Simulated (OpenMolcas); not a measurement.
Multiconfigurational calculation, with input and output: Cu³⁺

- system: Cu³⁺, among 6 point charges of −2 e at 2.16 Å, octahedron (Oh), whose field is part of the energies.
- method: state-averaged CASSCF, active space 8 electrons in the shell 3d, basis ANO-RCC-VDZP, DKH2 scalar Hamiltonian, spin-orbit coupling by RASSI with atomic mean-field integrals (OpenMolcas)

Summary:

| quantity | value |
| --- | --- |
| outcome | converged |
| energy of the lowest spin-free term | −1659.74293 hartree |
| energy of the lowest spin-orbit level | −1659.74611 hartree |
| largest spread among components of a term | 0.0 cm⁻¹ |
| hardware | 1 thread of Arm Neoverse V1, 24 GiB of memory available, shared host |
| wall time | 5 s |

Remarks:

Without dynamic correlation the splittings between terms come out too large, often by 20 to 50 %. Limits: point charges lack covalency, field too small at true ligand charges.

The input:
```
&GATEWAY
Coord
1

Cu 0.0 0.0 0.0
Basis=ANO-RCC-VDZP
Group=XYZ
NoMove
AngMom=0.0 0.0 0.0
AMFI
XField
3 Angstrom 0
2.160000 0.000000 0.000000 -2.000000
0.000000 2.160000 0.000000 -2.000000
0.000000 0.000000 2.160000 -2.000000
&SEWARD
&RASSCF
FileOrb=start.orb
Symmetry=1
Spin=3
nActEl=8 0 0
Inactive=3 6
Ras2=5 0
CIRoot=10 10 1
SDav=10
CIMx=300
Iter=120 100
PrWF=0.3
OrbListing=Nothing
MaxOrb=0
>>> COPY $Project.JobIph JOB001
&RASSCF
FileOrb=start.orb
Symmetry=1
Spin=1
nActEl=8 0 0
Inactive=3 6
Ras2=5 0
CIRoot=15 15 1
SDav=15
CIMx=300
Iter=120 100
PrWF=0.3
OrbListing=Nothing
MaxOrb=0
>>> COPY $Project.JobIph JOB002
&RASSI
NrOfJobIphs=2 10 15
1 2 3 4 5 6 7 8 9 10
1 2 3 4 5 6 7 8 9 10 11 12 13 14 15
IphNames
JOB001
JOB002
EJob
SpinOrbit
DIPRint=1.0
SOCoupling=1000.0
Subsets=2
Property=9
'ANGMOM' 1 'ANGMOM' 2 'ANGMOM' 3 'MLTPL  1' 1 'MLTPL  1' 2 'MLTPL  1' 3
'AMFI' 1 'AMFI' 2 'AMFI' 3
SOProperty=3
'ANGMOM' 1 'ANGMOM' 2 'ANGMOM' 3
```

The file start.orb holds starting orbitals from an earlier step. A driver script formed the levels outside the program, from RASSI's spin-orbit matrix and the active-space energies, averaged over the components of each term or state.

Launched with:
```bash
OMP_NUM_THREADS=1 MOLCAS_MEM=1689 MOLCAS_PROJECT=a pymolcas a.inp > a.log  # once for each step of the input, in one work folder
```

The program's output (extracts):
```
--- SEWARD ---
Basis set label: CU.ANO-RCC...5S4P2D1F.

      Electronic valence basis set:
      ------------------
      Associated Effective Charge  29.000000 au
      Associated Actual Charge     29.000000 au
      Nuclear Model: Point charge

      Shell  nPrim  nBasis  Cartesian Spherical Contaminant
         s      21       5        X
         p      15       4        X
         d      10       2                 X
         f       6       1                 X
                  Relativistic Douglas-Kroll-Hess integrals:
                    - DKH order of Hamiltonian: 2
                    - DKH order of Properties : 0
                  Atomic mean-field integrals
--- RASSCF ---
Wave function specifications:
      -----------------------------

      Number of closed shell electrons          18
      Number of electrons in active shells       8
      Max number of holes in RAS1 space          0
      Max nr of electrons in RAS3 space          0
      Number of inactive orbitals                9
      Number of active orbitals                  5
      Number of secondary orbitals              20
      Spin quantum number                      1.0
      State symmetry                             1
Orbital specifications:
      -----------------------

      Symmetry species                           1   2
                                                ag  au
      Frozen orbitals                            0   0
      Inactive orbitals                          3   6
      Active orbitals                            5   0
      RAS1 orbitals                              0   0
      RAS2 orbitals                              5   0
      RAS3 orbitals                              0   0
      Secondary orbitals                         7  13
      Deleted orbitals                           0   0
      Number of basis functions                 15  19
      Number of CSFs                            10
      Number of root(s) required                10
      Iter CI   SX   CI       RASSCF       Energy    max ROT     max BLB   max BLB  Level Ln srch  Step   QN
          iter iter root      energy       change     param      element    value   shift minimum  type update
 Nr of preliminary CI iterations:   1
      Total energies have been shifted. Add                -1000.00 au
        1   1    5    0  -659.28790307    0.00E+00  -1.49E-01*   8  15 1  7.68E-01*  0.00   0.00    SX    NO
        2   1    6    0  -659.59373363   -3.06E-01* -8.10E-02    6  12 2  4.85E-01*  0.00   0.00    SX    NO
        3   1    5    0  -659.63943330   -4.57E-02*  6.55E-02    5  11 2 -2.86E-01*  0.00   0.00    SX    NO
        4   1    5    0  -659.66638433   -2.70E-02* -5.14E-02    6  12 2  2.32E-01*  0.00   0.00    SX    NO
        5   1    5    0  -659.67767570   -1.13E-02* -2.09E-02    6  12 2 -1.84E-01*  0.00   0.55    LS   YES
        6   1    5    0  -659.70185052   -2.42E-02* -2.60E-03    6  13 1  1.71E-02*  0.00   1.11    QN   YES
        7   1    4    0  -659.70208265   -2.32E-04*  6.99E-05    4  10 2  1.14E-03*  0.00   0.97    QN   YES
        8   1    3    0  -659.70208309   -4.46E-07*  9.70E-06    4  10 2  9.20E-05   0.00   1.05    QN   YES
        9   1    3    0  -659.70208310   -3.88E-09  -1.78E-06    8  15 1  7.47E-06   0.00   1.08    QN   YES
      Convergence after  9 iterations
       10   1    3    0  -659.70208310   -3.93E-11  -1.78E-06    6  13 1  5.50E-07   0.00   1.08    QN   YES
      Natural orbitals and occupation numbers for root  1
      sym 1:   2.000000   2.000000   1.000000   2.000000   1.000000
      Natural orbitals and occupation numbers for root  2
      sym 1:   2.000000   1.200451   1.200451   1.799549   1.799549
      Natural orbitals and occupation numbers for root  3
      sym 1:   1.755563   2.000000   1.244437   1.244437   1.755563
::    RASSCF root number  1 Total energy:  -1659.74293226
::    RASSCF root number  2 Total energy:  -1659.73398242
::    RASSCF root number  3 Total energy:  -1659.73398242
::    RASSCF root number  4 Total energy:  -1659.73398242
::    RASSCF root number  5 Total energy:  -1659.72688943
::    RASSCF root number  6 Total energy:  -1659.72688943
::    RASSCF root number  7 Total energy:  -1659.72688943
::    RASSCF root number  8 Total energy:  -1659.63176106
::    RASSCF root number  9 Total energy:  -1659.63176106
::    RASSCF root number 10 Total energy:  -1659.63176106
--- RASSCF ---
Wave function specifications:
      -----------------------------

      Number of closed shell electrons          18
      Number of electrons in active shells       8
      Max number of holes in RAS1 space          0
      Max nr of electrons in RAS3 space          0
      Number of inactive orbitals                9
      Number of active orbitals                  5
      Number of secondary orbitals              20
      Spin quantum number                      0.0
      State symmetry                             1
Orbital specifications:
      -----------------------

      Symmetry species                           1   2
                                                ag  au
      Frozen orbitals                            0   0
      Inactive orbitals                          3   6
      Active orbitals                            5   0
      RAS1 orbitals                              0   0
      RAS2 orbitals                              5   0
      RAS3 orbitals                              0   0
      Secondary orbitals                         7  13
      Deleted orbitals                           0   0
      Number of basis functions                 15  19
      Number of CSFs                            15
      Number of root(s) required                15
      Iter CI   SX   CI       RASSCF       Energy    max ROT     max BLB   max BLB  Level Ln srch  Step   QN
          iter iter root      energy       change     param      element    value   shift minimum  type update
 Nr of preliminary CI iterations:   1
      Total energies have been shifted. Add                -1000.00 au
        1   1    3    0  -659.60535573    0.00E+00  -3.26E-03    5  12 1 -1.24E-02*  0.00   0.00    SX    NO
        2   1    5    0  -659.60543369   -7.80E-05* -2.08E-03    6  10 2 -1.10E-02*  0.00   0.00    SX    NO
        3   1    4    0  -659.60545305   -1.94E-05*  1.85E-03    6  10 2  7.73E-03*  0.00   0.00    SX    NO
        4   1    4    0  -659.60546592   -1.29E-05* -1.55E-03    6  10 2 -6.76E-03*  0.00   0.00    SX    NO
        5   1    4    0  -659.60547520   -9.28E-06*  7.09E-04    6  10 2  5.68E-03*  0.00   0.54    LS   YES
        6   1    3    0  -659.60549832   -2.31E-05* -3.39E-06    5  12 1 -2.05E-05   0.00   1.00    QN   YES
        7   1    2    0  -659.60549832   -3.92E-10  -1.91E-07    6  10 2 -2.38E-06   0.00   1.05    QN   YES
      Convergence after  7 iterations
        8   1    2    0  -659.60549832   -9.09E-12  -1.91E-07    6  10 2 -2.51E-07   0.00   1.05    QN   YES
      Natural orbitals and occupation numbers for root  1
      sym 1:   1.279596   1.665324   1.279596   1.789925   1.985559
      Natural orbitals and occupation numbers for root  2
      sym 1:   1.279596   1.961881   1.279596   1.837280   1.641646
      Natural orbitals and occupation numbers for root  3
      sym 1:   1.922250   1.450913   1.702354   1.401180   1.523303
::    RASSCF root number  1 Total energy:  -1659.65332498
::    RASSCF root number  2 Total energy:  -1659.65332498
::    RASSCF root number  3 Total energy:  -1659.64774514
::    RASSCF root number  4 Total energy:  -1659.64774514
::    RASSCF root number  5 Total energy:  -1659.64774514
::    RASSCF root number  6 Total energy:  -1659.60595625
::    RASSCF root number  7 Total energy:  -1659.60420294
::    RASSCF root number  8 Total energy:  -1659.60420294
::    RASSCF root number  9 Total energy:  -1659.60420294
::    RASSCF root number 10 Total energy:  -1659.60178252
::    RASSCF root number 11 Total energy:  -1659.60178252
::    RASSCF root number 12 Total energy:  -1659.59936425
::    RASSCF root number 13 Total energy:  -1659.59936425
::    RASSCF root number 14 Total energy:  -1659.59936425
::    RASSCF root number 15 Total energy:  -1659.41236661
--- RASSI ---
SPIN-FREE ENERGIES:
  (Shifted by EMIN (a.u.) =      -1659.7429322579)

 SF State       Relative EMIN(au)   Rel lowest level(eV)    D:o, cm**(-1)      L_eff

     1             0.0000000000        0.0000000000              0.0000         3.0
     2             0.0089498384        0.2435375101           1964.2625         3.0
     3             0.0089498384        0.2435375101           1964.2625         3.0
     4             0.0089498384        0.2435375101           1964.2625         3.0
     5             0.0160428317        0.4365476906           3520.9946         3.0
     6             0.0160428317        0.4365476906           3520.9946         3.0
     7             0.0160428317        0.4365476906           3520.9946         3.0
    11             0.0896072741        2.4383381459          19666.5234         2.1
    12             0.0896072741        2.4383381459          19666.5234         2.1
    13             0.0951871162        2.5901733841          20891.1572         2.0
    14             0.0951871162        2.5901733841          20891.1572         2.0
    15             0.0951871162        2.5901733841          20891.1572         2.0
    10             0.1111711948        3.0251223215          24399.2570         1.0
     8             0.1111711948        3.0251223215          24399.2570         1.0
     9             0.1111711948        3.0251223215          24399.2570         1.0
    16             0.1369760093        3.7273070960          30062.7592         4.0
    17             0.1387293162        3.7750170075          30447.5655         4.0
    18             0.1387293162        3.7750170075          30447.5655         4.0
    19             0.1387293162        3.7750170075          30447.5655         4.0
    20             0.1411497362        3.8408799910          30978.7863         4.0
    21             0.1411497362        3.8408799910          30978.7863         4.0
    22             0.1435680089        3.9066845429          31509.5358         4.0
    23             0.1435680089        3.9066845429          31509.5358         4.0
    24             0.1435680089        3.9066845429          31509.5358         4.0
    25             0.3305656498        8.9951495776          72550.7741         0.0
     Dipole printing threshold changed to   1.00000000E+00
Eigenvalues of complex Hamiltonian:
   -----------------------------------
  (Shifted by EMIN (a.u.) =      -1659.7429322579)

 SO State       Relative EMIN(au)   Rel lowest level(eV)    D:o, cm**(-1)     J-value

     1            -0.0031755167        0.0000000000              0.0000         3.2
     2            -0.0031755167        0.0000000000              0.0000         3.0
     3            -0.0031755167        0.0000000000              0.0000         2.9
     4             0.0042057074        0.2008533377           1619.9914         2.9
     5             0.0042057074        0.2008533377           1619.9914         3.3
     6             0.0053748486        0.2326672903           1876.5883         1.9
     7             0.0053748486        0.2326672903           1876.5883         3.6
     8             0.0053748486        0.2326672903           1876.5883         3.5
     9             0.0094466283        0.3434660612           2770.2406         3.2
    10             0.0110141259        0.3861198452           3114.2666         2.3
    11             0.0110141259        0.3861198452           3114.2666         2.3
    12             0.0110141259        0.3861198452           3114.2666         2.3
    13             0.0110914907        0.3882250486           3131.2462         2.4
    14             0.0151812928        0.4995142328           4028.8540         2.8
    15             0.0151812928        0.4995142328           4028.8540         2.3
    16             0.0151812928        0.4995142328           4028.8540         2.3
    17             0.0207688511        0.6515594391           5255.1813         1.6
    18             0.0207688511        0.6515594391           5255.1813         2.0
    19             0.0207688511        0.6515594391           5255.1813         2.0
    20             0.0221114481        0.6880933661           5549.8473         1.2
    21             0.0221114481        0.6880933661           5549.8473         2.0
    22             0.0885523282        2.4960418153          20131.9349         2.0
    23             0.0885523282        2.4960418153          20131.9349         1.1
    24             0.0931960957        2.6224051659          21151.1241         1.5
    25             0.0931960957        2.6224051658          21151.1241         1.8
    26             0.0931960957        2.6224051658          21151.1241         1.4
    27             0.1107322468        3.0995881481          24999.8644         2.0
    28             0.1107322468        3.0995881481          24999.8644         1.0
    29             0.1115493390        3.1218223601          25179.1954         1.8
    30             0.1115493390        3.1218223601          25179.1954         1.8
    31             0.1115493390        3.1218223601          25179.1954         1.0
    32             0.1133254055        3.1701515907          25568.9969         0.6
    33             0.1133254055        3.1701515907          25568.9969         0.6
    34             0.1133254055        3.1701515907          25568.9969         1.0
    35             0.1149615323        3.2146728701          25928.0853         0.0
    36             0.1371234799        3.8177301842          30792.0705         3.2
    37             0.1388699820        3.8652549293          31175.3835         1.6
    38             0.1388699820        3.8652549293          31175.3835         3.8
    39             0.1388699820        3.8652549293          31175.3835         3.8
    40             0.1413191448        3.9319000437          31712.9126         3.0
    41             0.1413191448        3.9319000437          31712.9126         3.3
Weights of the five most important spin-orbit-free states for each spin-orbit state.

 SO State  Total energy (au)           Spin-free states, spin, and weights
 -------------------------------------------------------------------------------------------------------
    1        -0.003176       1 1.0  0.7955    2 1.0  0.0774    3 1.0  0.0624    4 1.0  0.0564    7 1.0  0.0029
    2        -0.003176       1 1.0  0.7955    2 1.0  0.0879    4 1.0  0.0719    3 1.0  0.0364    5 1.0  0.0036
    3        -0.003176       1 1.0  0.7955    3 1.0  0.0973    4 1.0  0.0679    2 1.0  0.0309    6 1.0  0.0035
    4         0.004206       4 1.0  0.4251    3 1.0  0.2129    2 1.0  0.1738    6 1.0  0.0985    5 1.0  0.0600
    5         0.004206       2 1.0  0.3674    3 1.0  0.3283    4 1.0  0.1161    7 1.0  0.0963    5 1.0  0.0646
    6         0.005375       4 1.0  0.3484    2 1.0  0.3264    5 1.0  0.1248    7 1.0  0.1247    3 1.0  0.0745
    7         0.005375       4 1.0  0.3729    3 1.0  0.2781    6 1.0  0.1248    2 1.0  0.0983    5 1.0  0.0974
    8         0.005375       3 1.0  0.3967    2 1.0  0.3246    6 1.0  0.1247    7 1.0  0.0976    4 1.0  0.0279
    9         0.009447       5 1.0  0.3330    6 1.0  0.3330    7 1.0  0.3330   16 0.0  0.0011    8 1.0  0.0000
   10         0.011014       4 1.0  0.3225    3 1.0  0.3107    1 1.0  0.1922    6 1.0  0.0760    5 1.0  0.0419
   11         0.011014       2 1.0  0.3098    1 1.0  0.1922    4 1.0  0.1732    3 1.0  0.1687    7 1.0  0.0728
   12         0.011014       2 1.0  0.3234    1 1.0  0.1922    3 1.0  0.1722    4 1.0  0.1560    6 1.0  0.0604
```

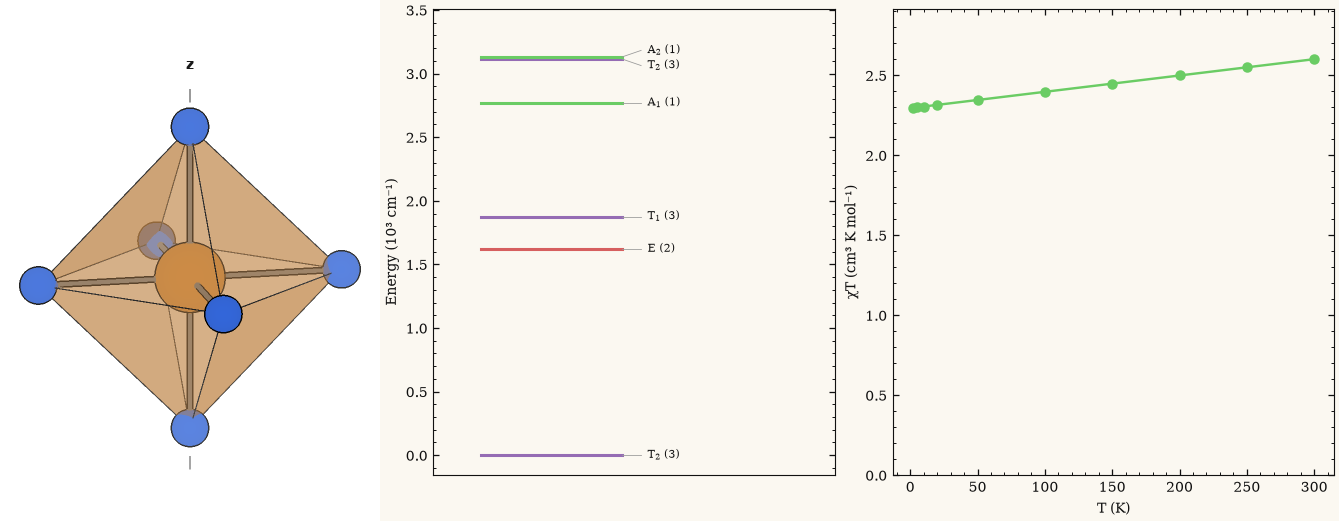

Cu³⁺ (3d⁸) among 6 point charges of −2 e at 2.16 Å, arranged as: octahedron (Oh), with its levels and susceptibility. Labels give the representation in O, Td, D4 or D3 as the site allows (double group for half-integer spin) where it could be assigned and, in brackets, the degeneracy; spin-free states, where drawn, share the zero of the spin-orbit levels. Powder susceptibility by Van Vleck's formula. The ground level is T₂, 3-fold degenerate, 100 % from states of spin multiplicity 3. The next level lies at 1,620 cm⁻¹ (E). χT is 2.30 cm³ K mol⁻¹ at 2 K and 2.60 at 300 K, an effective moment of 4.56 μB.
